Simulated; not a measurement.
# Cs2KMnF6: a trial structure relaxed

Aim: relax Cs2KMnF6 from this start, structure reported for this formula (Fm-3m, No. 225), and see where it ends.

Program: an electronic-structure code. Level of theory: DFT PBE, scalar-relativistic, plane waves, PAW. These are calculated values, not measurements.

## (1) The system as given

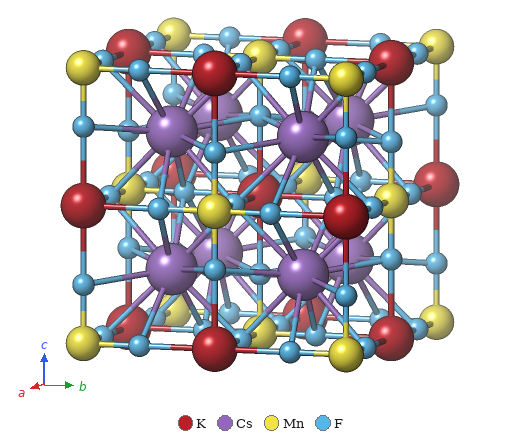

Start, viewed slightly off an axis; potassium red, caesium purple, manganese yellow, fluorine blue. Atoms on the faces are drawn again on the opposite ones. The cell drawn here is the conventional one.

Coordinates:

```cif
data_structure
_symmetry_space_group_name_H-M 'Fm-3m'
_symmetry_Int_Tables_number 225
_cell_length_a 9.0670
_cell_length_b 9.0670
_cell_length_c 9.0670
_cell_angle_alpha 90.000
_cell_angle_beta 90.000
_cell_angle_gamma 90.000
_cell_volume 745.40
loop_
_atom_site_label
_atom_site_type_symbol
_atom_site_symmetry_multiplicity
_atom_site_Wyckoff_symbol
_atom_site_fract_x
_atom_site_fract_y
_atom_site_fract_z
_atom_site_occupancy
K1 K 4 b 0.50000 0.00000 0.00000 1
Cs1 Cs 8 c 0.25000 0.75000 0.75000 1
Mn1 Mn 4 a 0.00000 0.00000 0.00000 1
F1 F 24 e 0.50000 0.00000 0.71300 1
```

## (2) Probe: one point at the start

File input.yaml:

```yaml
crystal:
  lattice:
    - [0.0, 4.5335, 4.5335]
    - [4.5335, 0.0, 4.5335]
    - [4.5335, 4.5335, 0.0]
  atoms:
    - { symbol: K, position: [0.5, 0.5, 0.5] }
    - { symbol: Cs, position: [0.25, 0.25, 0.25] }
    - { symbol: Cs, position: [0.75, 0.75, 0.75] }
    - { symbol: Mn, position: [0.0, 0.0, 0.0], spin: 4.0 }
    - { symbol: F, position: [0.213, 0.213, 0.787] }
    - { symbol: F, position: [0.787, 0.787, 0.213] }
    - { symbol: F, position: [0.787, 0.213, 0.213] }
    - { symbol: F, position: [0.213, 0.787, 0.787] }
    - { symbol: F, position: [0.213, 0.787, 0.213] }
    - { symbol: F, position: [0.787, 0.213, 0.787] }
basis:
  ecutwfc: 420
kpoints:
  mp_grid: { grid: [4, 4, 4] }
hamiltonian:
  xc: pbe
scf:
  occupations: { method: gaussian, width: 0.1 }
  lower_state_search: "off"
output:
  forces: true
  stress: true
  eigenvalues: true
  populations: true
magnetization:
  spin_polarized: true
```

Command:

```bash
$ dft run input.yaml --threads 1 --pin off --max-ram 2560MiB --backend cpu --events-out ev --progress --plain --runs-dir out
```

What it wrote, cut to the lines that bear on the results:

```text
[...]
SCF converged after 14 iterations
Magnetization: 4.0000 μB (44.0000 up, 40.0000 down)
Absolute magnetization: 4.0457 μB (∫|ρ↑−ρ↓|, with the PAW one-centre terms)
Spin contamination: 0.0321 ħ² per cell (⟨S²⟩ above its minimum at these occupations)
[...]
Free energy (F): -21638.711612 eV
[...]
E sigma→0 (E₀):  -21638.687433 eV
Entropy (-TS):   -0.048359 eV (-4.836 meV/atom)
Fermi energy:    6.298481 eV
[...]
--- Forces (eV/Å), atoms counted from 1 ---
  atom   1  K      0.00000000     0.00000000     0.00000000
  atom   2  Cs     0.00000000     0.00000000     0.00000000
  atom   3  Cs     0.00000000     0.00000000     0.00000000
  atom   4  Mn    -0.00000000     0.00000000     0.00000000
  atom   5  F     -0.00000000     0.00000000     0.44589219
  atom   6  F      0.00000000     0.00000000    -0.44589219
  atom   7  F      0.44589219     0.00000000     0.00000000
  atom   8  F     -0.44589219    -0.00000000    -0.00000000
[...]
--- Stress (GPa, compression-positive) ---
        2.443145       0.000000       0.000000
        0.000000       2.443145       0.000000
       -0.000000      -0.000000       2.443145
  P = ⅓ Tr σ = 2.4431 GPa (24.431 kbar)
--- Band table (eV; the first three rows and the last of 16) ---
[...]
--- Löwdin populations: 10 sites ---
  site symbol       q [e]    m [muB]
     0      K      8.2152     0.0048
     1     Cs      8.0843     0.0027
     2     Cs      8.0843     0.0027
     3     Mn     13.4327     3.6324
     4      F      7.6415     0.0541
     5      F      7.6415     0.0541
     6      F      7.6415     0.0541
     7      F      7.6415     0.0541
     8      F      7.6415     0.0541
     9      F      7.6415     0.0541
  spilling = 0.003979 (of n_electrons = 84.000000)
```

Wall time 16 s (1 thread of Arm Neoverse V2, shared host); peak memory 0.57 GiB.

By site:

```tsv
atom	moment in the atom's sphere (μB)	Löwdin electrons
K1	0.00	8.22
Cs2	0.00	8.08
Cs3	0.00	8.08
Mn4	3.25	13.43
F5	0.04	7.64
F6	0.04	7.64
F7	0.04	7.64
F8	0.04	7.64
F9	0.04	7.64
F10	0.04	7.64
```

The Löwdin counts miss 0.33 of the 84 electrons, which the atomic orbitals do not span, so they are no charges.

The probe gives pressure 2.4 GPa, largest force 0.45 eV/Å, gap on this mesh none (metal). Stress or forces are large, so a loose relaxation on a coarse mesh comes first.

## (3) Coarse relaxation

input.yaml, as its differences from that of step 2:

```diff
@@ -9,3 +9,3 @@
     - { symbol: Cs, position: [0.75, 0.75, 0.75] }
-    - { symbol: Mn, position: [0.0, 0.0, 0.0], spin: 4.0 }
+    - { symbol: Mn, position: [0.0, 0.0, 0.0], spin: 3.58 }
     - { symbol: F, position: [0.213, 0.213, 0.787] }
@@ -32 +32,6 @@
   spin_polarized: true
+relax:
+  adjacent_minimum: "off"
+  f_tol: 0.04
+  max_steps: 70
+  cell: { stress_tol: 0.4 }
```

Command:

```bash
$ dft run input.yaml --threads 1 --pin off --max-ram 2560MiB --backend cpu --events-out ev --progress --plain --runs-dir out
```

What it wrote:

```text
Warning: RAYON_NUM_THREADS=1 ignored (pool sized by the plan → 1); use --threads N
Engine: dft, aarch64-unknown-linux-gnu
Pseudopotentials: kind: paw
Pseudopotential: K, paw, valence charge 9, recommended cutoff 420 eV (normal), K.paw
Pseudopotential: Cs, paw, valence charge 9, recommended cutoff 420 eV (normal), Cs.paw
Pseudopotential: Mn, paw, valence charge 15, recommended cutoff 420 eV (normal), Mn.paw
Pseudopotential: F, paw, valence charge 7, recommended cutoff 420 eV (normal), F.paw
Functional definition: PBE
  parameter kappa = 0.804
  parameter beta = 0.06672455060314922
  exchange = pbe_x(kappa = kappa, mu = beta*pi^2/3)
  correlation = pbe_c(beta = beta)
Crystal: 10 atoms, lattice volume = 186.351 Å³
Basis set: ecut = 420 eV, 3695 PW (Γ), exchange–correlation on 90×90×90 points (8 copies of the dense FFT grid, shifted against one another)
Bands: 54, of which v1, the nominal top of the filled ones, is band 42 counted from 1 (41 counted from 0)
Symmetry: 48 space group operations
Space group: Fm-3m (ITA 225), of the structure as read, at distance tolerance 5.7e-5 Å
Magnetic group: BNS 225.116 (UNI 1618), of the structure as read, at distance tolerance 5.7e-5 Å
k-points: 8 of 64
Non-local potential: K, projectors of the file, l = 0: 3, l = 1: 2, l = 2: 2
Non-local potential: Cs, projectors of the file, l = 0: 3, l = 1: 2, l = 2: 2, l = 3: 2
Non-local potential: Mn, projectors of the file, l = 0: 3, l = 1: 2, l = 2: 3, l = 3: 1
Non-local potential: F, projectors of the file, l = 0: 2, l = 1: 2, l = 2: 1
PAW form: soft (Blöchl's): semilocal exchange-correlation on the pseudo side does not see the compensation charge
PAW one-centre angular grid: K, 110 points (default); XC on 64 Gauss nodes
PAW one-centre angular grid: Cs, 194 points (default); XC on 64 Gauss nodes
PAW one-centre angular grid: Mn, 590 points (default); XC on 64 Gauss nodes
PAW one-centre angular grid: F, 110 points (default); XC on 64 Gauss nodes
Initial density: superposition of atomic densities (chi_scale 0.1, normalization cell, long waves kept (reshape's long-wave potential 0.01 eV rms))
Starting moments: Σ|m| = 3.58 μB on 1 of 10 sites
Initial wavefunctions: pseudopotential atomic-orbital guess
Functional: x = pbe(κ = 0.804, μ = 0.2195149727645171), c = pbe(β = 0.06672455060314922)
SCF iter   1: F=—  HF=-21659.198741 eV  |F-HF|=—  |Δ(HF+E_count)|=         —  Δρ=2.39e-1 (↑1.32e-1 ↓2.39e-1)  dr2=2.28e2  dr2_m=9.49e0  M=0.238 μB ∫|m|=0.945 μB  β_m=0.30  ethr=3.10e-3  ⟨swp⟩=7.3  Hψ=3671  notcnv=0  defer=23
preconditioner: auto → Kerker (q_TF=auto, 2.389 Å⁻¹)  [metal: Δε(μ)=0.009 eV  Ē_g=12.863 eV  σ=0.100 eV  W_gap=0.05  n_scr=50 (ndim 8)  ℏωp=23.4 eV  f_vac=0.000  D(μ)=18.94/eV (n_scr^D=258)]
spin=Collinear: Kerker preconditioning applied to the charge; magnetization (m = ρ↑ − ρ↓) channel mixes plain (no charge-response kernel on spin).
SCF iter   2: F=—  HF=-21644.325826 eV  |F-HF|=—  |Δ(HF+E_count)|=    1.49e1  Δρ=8.40e-2 (↑8.40e-2 ↓5.76e-2)  dr2=3.75e1  dr2_m=5.77e-1  M=3.468 μB ∫|m|=3.577 μB  β_m=0.30  ethr=3.10e-3  ⟨swp⟩=6.0  Hψ=3036  notcnv=0  defer=70
SCF iter   3: F=—  HF=-21640.111362 eV  |F-HF|=—  |Δ(HF+E_count)|=    4.21e0  Δρ=3.67e-2 (↑1.71e-2 ↓3.67e-2)  dr2=5.83e0  dr2_m=4.76e-1  M=4.000 μB ∫|m|=4.023 μB  β_m=0.30  ethr=3.10e-3  ⟨swp⟩=4.2  Hψ=2026  notcnv=0  defer=65
Mixer restart at iter 3: flushing history
spin-set hold released at iteration 3 (the charge has settled, or the pull on large starting moments outlasts its swing): the magnetisation degrees of freedom join the quasi-Newton model from the next iteration; the mixer history was flushed
SCF iter   4: F=—  HF=-21639.503950 eV  |F-HF|=—  |Δ(HF+E_count)|=   6.07e-1  Δρ=2.33e-2 (↑1.41e-2 ↓2.33e-2)  dr2=2.83e0  dr2_m=3.62e-1  M=4.000 μB ∫|m|=4.024 μB  β_m=0.51  ethr=3.10e-3  ⟨swp⟩=2.7  Hψ=1791  notcnv=0  defer=86
SCF iter   5: F=—  HF=-21639.040382 eV  |F-HF|=—  |Δ(HF+E_count)|=   4.64e-1  Δρ=9.23e-3 (↑6.90e-3 ↓9.23e-3)  dr2=9.95e-1  dr2_m=2.87e-2  M=4.000 μB ∫|m|=4.035 μB  β_m=0.60  ethr=3.10e-3  ⟨swp⟩=2.7  Hψ=1358  notcnv=0  defer=93
SCF iter   6: F=—  HF=-21638.737665 eV  |F-HF|=—  |Δ(HF+E_count)|=   3.03e-1  Δρ=3.78e-3 (↑3.51e-3 ↓3.78e-3)  dr2=1.63e-1  dr2_m=7.48e-3  M=4.000 μB ∫|m|=4.046 μB  β_m=0.80  ethr=1.18e-3  ⟨swp⟩=3.3  Hψ=1889  notcnv=0  defer=96
SCF iter   7: F=—  HF=-21638.720583 eV  |F-HF|=—  |Δ(HF+E_count)|=   1.71e-2  Δρ=2.63e-3 (↑2.57e-3 ↓2.63e-3)  dr2=4.81e-2  dr2_m=2.22e-4  M=4.000 μB ∫|m|=4.044 μB  β_m=0.79  ethr=1.94e-4  ⟨swp⟩=3.4  Hψ=1600  notcnv=0  defer=89
SCF iter   8: F=—  HF=-21638.710977 eV  |F-HF|=—  |Δ(HF+E_count)|=   9.61e-3  Δρ=5.02e-4 (↑4.52e-4 ↓5.02e-4)  dr2=3.10e-3  dr2_m=1.05e-5  M=4.000 μB ∫|m|=4.044 μB  β_m=0.89  ethr=5.73e-5  ⟨swp⟩=2.1  Hψ=1390  notcnv=0  defer=89
SCF iter   9: F=—  HF=-21638.711488 eV  |F-HF|=—  |Δ(HF+E_count)|=   5.10e-4  Δρ=2.68e-4 (↑2.68e-4 ↓2.61e-4)  dr2=9.74e-4  dr2_m=1.71e-6  M=4.000 μB ∫|m|=4.044 μB  β_m=0.95  ethr=3.69e-6  ⟨swp⟩=2.3  Hψ=1442  notcnv=0  defer=89
SCF iter  10: F=—  HF=-21638.711552 eV  |F-HF|=—  |Δ(HF+E_count)|=   6.38e-5  Δρ=1.16e-4 (↑9.38e-5 ↓1.16e-4)  dr2=1.49e-4  dr2_m=1.00e-6  M=4.000 μB ∫|m|=4.044 μB  β_m=0.97  ethr=1.16e-6  ⟨swp⟩=2.4  Hψ=1216  notcnv=0  defer=89
SCF iter  11: F=—  HF=-21638.711557 eV  |F-HF|=—  |Δ(HF+E_count)|=   5.74e-6  Δρ=4.35e-5 (↑4.35e-5 ↓3.85e-5)  dr2=2.72e-5  dr2_m=1.07e-7  M=4.000 μB ∫|m|=4.044 μB  β_m=0.99  ethr=1.78e-7  ⟨swp⟩=2.4  Hψ=1277  notcnv=0  defer=89
SCF iter  12: F=—  HF=-21638.711612 eV  |F-HF|=—  |Δ(HF+E_count)|=   5.49e-5  Δρ=1.46e-5 (↑1.46e-5 ↓1.30e-5)  dr2=2.78e-6  dr2_m=6.88e-9  M=4.000 μB ∫|m|=4.044 μB  β_m=0.99  ethr=3.24e-8  ⟨swp⟩=2.0  Hψ=1216  notcnv=0  defer=89
SCF iter  13: F=—  HF=-21638.711612 eV  |F-HF|=—  |Δ(HF+E_count)|=   9.95e-8  Δρ=4.50e-6 (↑4.50e-6 ↓4.33e-6)  dr2=3.01e-7  dr2_m=2.07e-9  M=4.000 μB ∫|m|=4.044 μB  β_m=1.00  ethr=3.31e-9  ⟨swp⟩=2.5  Hψ=1338  notcnv=0  defer=89
iter 14 did not close the SCF: its close was put off until two iterations running show no level that it waits for move by more than its bar (scf_convergence_deferred on its scf_iter line)
SCF iter  14: F=-21638.711612 eV  HF=-21638.711612 eV  |F-HF|=4.17e-9  |Δ(HF+E_count)|=   1.71e-7  Δρ=2.37e-6 (↑2.37e-6 ↓1.62e-6)  dr2=2.43e-8  dr2_m=4.99e-10  M=4.000 μB ∫|m|=4.044 μB  β_m=0.94  ethr=1.19e-10  ⟨swp⟩=12.8  Hψ=4354  notcnv=0
iter 15 did not close the SCF: its close was put off until two iterations running show no level that it waits for move by more than its bar (scf_convergence_deferred on its scf_iter line)
SCF iter  15: F=-21638.711612 eV  HF=-21638.711612 eV  |F-HF|=2.21e-8  |Δ(HF+E_count)|=   2.16e-8  Δρ=2.35e-6 (↑2.35e-6 ↓1.70e-6)  dr2=2.68e-8  dr2_m=3.49e-10  M=4.000 μB ∫|m|=4.044 μB  β_m=0.81  ethr=2.89e-11  ⟨swp⟩=1.4  Hψ=2367  notcnv=0
SCF iter  16: F=-21638.711612 eV  HF=-21638.711612 eV  |F-HF|=2.22e-9  |Δ(HF+E_count)|=   1.72e-9  Δρ=8.90e-7 (↑8.90e-7 ↓5.51e-7)  dr2=3.54e-9  dr2_m=6.42e-11  M=4.000 μB ∫|m|=4.044 μB  ethr=2.89e-11  ⟨swp⟩=1.8  Hψ=1895  notcnv=0
SCF 1 converged in 16 iterations: F = -21638.711612 eV  dr2 = 3.54e-9
relax step   1: F+E_penalty+E_count = -21638.71161246 eV  Δ(F+E_penalty+E_count) = +0.000e0 eV  max|allowed force component| = 4.459e-1 eV/Å  Δτ_max = 0.0000 Å  P = +2.443 GPa  Ω = 186.351 Å³  (16 SCF iters, dr2 threshold 1.00e-7 eV, accepted)
[... 17 lines left out ...]
relax step   2: F+E_penalty+E_count = -21638.74679400 eV  Δ(F+E_penalty+E_count) = -3.518e-2 eV  max|allowed force component| = 2.543e-1 eV/Å  Δτ_max = 0.0051 Å  P = +0.532 GPa  Ω = 193.072 Å³  energy of the carried Pulay correction = -1.560e-2 eV  (8 SCF iters, dr2 threshold 1.00e-6 eV, accepted)
[... 13 lines left out ...]
relax step   3: F+E_penalty+E_count = -21638.75917804 eV  Δ(F+E_penalty+E_count) = -1.238e-2 eV  max|allowed force component| = 1.415e-2 eV/Å  Δτ_max = 0.0152 Å  P = +0.040 GPa  Ω = 192.861 Å³  energy of the carried Pulay correction = -1.512e-2 eV  (7 SCF iters, dr2 threshold 1.00e-6 eV, accepted)
[... 12 lines left out ...]
relax step   4: F+E_penalty+E_count = -21638.77824626 eV  Δ(F+E_penalty+E_count) = -1.907e-2 eV  max|allowed force component| = 1.415e-2 eV/Å  Δτ_max = 0.0000 Å  P = +0.241 GPa  Ω = 192.861 Å³  stress off target by 2.41e-1 GPa  SCF on the basis re-selected at this cell (its energy is not comparable with the rows above)  (7 SCF iters)
basis re-selected at this cell: Δ(F+E_penalty+E_count) = -1.907e-2 eV, ΔP = +0.201 GPa vs the last step (what re-selecting the basis moved, of the pressure what is left beyond the Pulay correction that the steps carried, after the strain that the cell walked since its last selection, with what the two solves' SCF thresholds leave and, on support functions, any second-order correction that the steps lacked; it is no measure of the basis error at this ecutwfc). This SCF's stress stands 2.41e-1 GPa from its target on what of the cell is left free (relax.cell.stress_tol is 4.00e-1 GPa) and its largest allowed force component is 1.42e-2 eV/Å (relax.f_tol is 4.00e-2 eV/Å): within both
SCF converged after 7 iterations
Magnetization: 4.0000 μB (44.0000 up, 40.0000 down)
Absolute magnetization: 4.0525 μB (∫|ρ↑−ρ↓|, with the PAW one-centre terms)
Spin contamination: 0.0375 ħ² per cell (⟨S²⟩ above its minimum at these occupations)
Per-site moments (μB) at R_I (Å): [(0.0021229777489741018, 1.0815424886145129), (0.0011198310088756072, 1.3444321099638967), (0.0011198310088757148, 1.3444321099638967), (3.2985285878598654, 0.8100554583051983), (0.035441752144383894, 0.8100554583051983), (0.03544175214438376, 0.8100554583051983), (0.03544175214438378, 0.8100554583051983), (0.035441752144383734, 0.8100554583051988), (0.0354417521443837, 0.8100554583051983), (0.035441752144383776, 0.8100554583051988)]
Free energy (F): -21638.778246 eV
Harris-Foulkes:  -21638.778246 eV  (|F-HF|=9.60e-10)
Internal energy: -21638.729085 eV  (E = F + TS)
E sigma→0 (E₀):  -21638.753665 eV
Entropy (-TS):   -0.049162 eV (-4.916 meV/atom)
Fermi energy:    5.614214 eV
--- Per-component energies (eV) ---
  E_band       = -741.268319
  E_kinetic    = 2074.660639
  E_local      = -8607.723545  (includes V_loc(G=0)·N_el)
  E_nonlocal   = 759.031821
  E_hartree    = 3486.738504
  E_xc         = -1077.210172
  E_vxc        = -1177.869758  (∫ρ·V_xc dr)
  E_paw        = -13417.714466  (= ΣΔE_a)
  E_vpaw       = -762.857047  (= ΣTr[D̂ρ^β])
  E_aug_tail   = 0.012317  (compensation charges beyond the density's cutoff)
  E_ewald      = -4856.524184
  E_smearing   = -0.049162  (= −TS)
  E_closure    = -0.000000  (closes the sum)
  Σ components = -21638.778246   (vs F -21638.778246, Δ=0.00e0)
--- Forces (eV/Å), atoms counted from 1 ---
  atom   1  K      0.00000000    -0.00000000     0.00000000
  atom   2  Cs    -0.00000000    -0.00000000     0.00000000
  atom   3  Cs     0.00000000     0.00000000     0.00000000
  atom   4  Mn    -0.00000000     0.00000000     0.00000000
  atom   5  F      0.00000000    -0.00000000     0.01415280
  atom   6  F     -0.00000000     0.00000000    -0.01415280
  atom   7  F      0.01415280     0.00000000     0.00000000
  atom   8  F     -0.01415280    -0.00000000    -0.00000000
  atom   9  F      0.00000000     0.01415280     0.00000000
  atom  10  F     -0.00000000    -0.01415280    -0.00000000
  max |Σ_I F_I| component: 1.40e-17 eV/Å
--- Stress (GPa, compression-positive) ---
        0.240779       0.000000       0.000000
       -0.000000       0.240779      -0.000000
       -0.000000      -0.000000       0.240779
  P = ⅓ Tr σ = 0.2408 GPa (2.408 kbar)
--- Band table (eV; the first three rows and the last of 16) ---
  k-point 0 ↑: bands = ["-76.6009", "-45.3002", "-45.3002", "-45.3002", "-23.7371", "-17.6196", "-17.2298", "-17.2298", "-17.2298", "-17.1969", "-17.1969", "-15.3471", "-15.3430", "-7.2749", "-7.2749", "-7.2749", "-2.6749", "-2.6749", "-2.6749", "-2.2558", "-2.2558", "-2.2558", "-0.6398", "-0.3883", "-0.3883", "0.5545", "0.5545", "0.5545", "0.6717", "0.6717", "0.6717", "1.6064", "1.6064", "1.6064", "1.8433", "1.8433", "1.8433", "2.0710", "2.0710", "2.0710", "3.5888", "3.5888", "3.5888", "5.5946", "5.5946", "8.9747", "10.3790", "10.3790", "11.0921", "11.0921", "11.0921", "12.2537", "12.2537", "12.2537"]
[... 3 lines left out ...]
--- Relaxed structure (3 steps of the walk, 3 accepted, 1 SCFs on fresh bases) ---
  F+E_penalty+E_count = -21638.77824626 eV   max|allowed force component| = 1.415e-2 eV/Å   (the final SCF, on the basis selected at the relaxed cell)
  cell:  # Å, volume = 192.8611 Å³
    - [-2.993531069326159e-34, 4.585691992532634, 4.585691992532634]
    - [4.585691992532634, -1.6559959106910665e-34, 4.585691992532634]
    - [4.585691992532634, 4.585691992532634, -6.623983642764266e-34]
  atoms:
    - { symbol: K, position: [0.5, 0.5, 0.5] }
    - { symbol: Cs, position: [0.25, 0.25, 0.25] }
    - { symbol: Cs, position: [0.75, 0.75, 0.75] }
    - { symbol: Mn, position: [3.826455224389149e-20, -3.826455224389168e-20, 1.9132276121945326e-20] }
    - { symbol: F, position: [0.21411935332883425, 0.21411935332883425, 0.7858806466711658] }
    - { symbol: F, position: [0.7858806466711658, 0.7858806466711658, 0.21411935332883425] }
    - { symbol: F, position: [0.7858806466711658, 0.21411935332883425, 0.21411935332883425] }
    - { symbol: F, position: [0.21411935332883425, 0.7858806466711658, 0.7858806466711656] }
    - { symbol: F, position: [0.21411935332883425, 0.7858806466711658, 0.21411935332883425] }
    - { symbol: F, position: [0.7858806466711658, 0.21411935332883425, 0.7858806466711656] }
--- Löwdin populations: 10 sites ---
  site symbol       q [e]    m [muB]
     0      K      8.2104     0.0042
     1     Cs      8.0871     0.0024
     2     Cs      8.0871     0.0024
     3     Mn     13.4183     3.6683
     4      F      7.6440     0.0485
     5      F      7.6440     0.0485
     6      F      7.6440     0.0485
     7      F      7.6440     0.0485
     8      F      7.6440     0.0485
     9      F      7.6440     0.0485
  spilling = 0.003962 (of n_electrons = 84.000000)
```

It took 47 s on 1 thread of Arm Neoverse V2, shared host; peak memory 0.58 GiB.

The steps of the relaxation:

| step | E - E(step 1) (eV/cell) | largest force component (eV/Å) | pressure (GPa) | volume (Å³) |
| --- | --- | --- | --- | --- |
| 1 | 0.0000 | 0.4459 | 2.44 | 186.35 |
| 2 | -0.0352 | 0.2543 | 0.53 | 193.07 |
| 3 | -0.0476 | 0.0142 | 0.04 | 192.86 |
| 4 | -0.0666 | 0.0142 | 0.24 | 192.86 |

Step 1 is the start. Step 4 repeats the geometry before it on a plane-wave basis chosen anew for that cell, so its energy need not be comparable with the rows above.

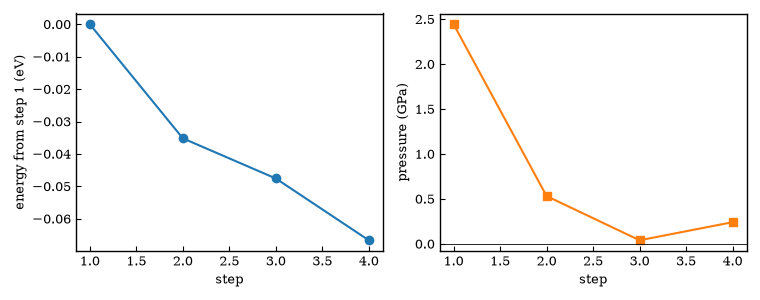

Energy and pressure along the relaxation.

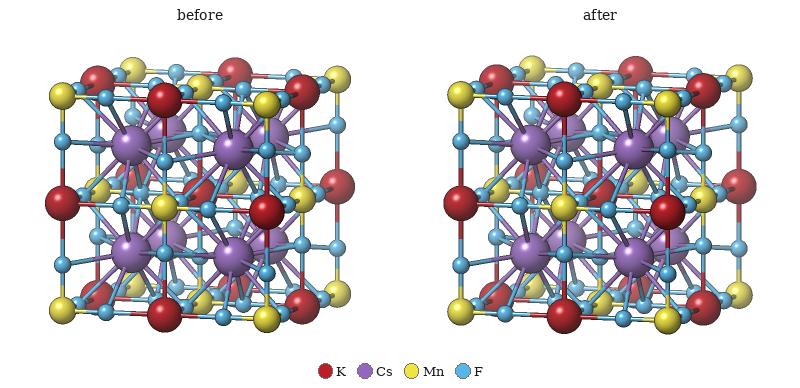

Before and after, at one scale. The change is too small to see at this scale.

Lengths and angles in the start's conventional setting:

|  | before | after | change |
| --- | --- | --- | --- |
| a (Å) | 9.067 | 9.171 | +1.2 % |
| b (Å) | 9.067 | 9.171 | +1.2 % |
| c (Å) | 9.067 | 9.171 | +1.2 % |
| volume (Å³/atom) | 18.64 | 19.29 | +3.5 % |
| shortest distance (Å) | 1.931 | 1.964 | +1.7 % |
| space group (0.01 Å) | Fm-3m | Fm-3m | same |

Forces and stress were held to the start's 48 operations: a distortion of lower symmetry was not tested.

By site:

```tsv
atom	moment in the atom's sphere (μB)	Löwdin electrons
K1	0.00	8.21
Cs2	0.00	8.09
Cs3	0.00	8.09
Mn4	3.30	13.42
F5	0.04	7.64
F6	0.04	7.64
F7	0.04	7.64
F8	0.04	7.64
F9	0.04	7.64
F10	0.04	7.64
```

The Löwdin counts miss 0.33 of the 84 electrons, which the atomic orbitals do not span, so they are no charges.

(Part 1 of 2 ends here.)
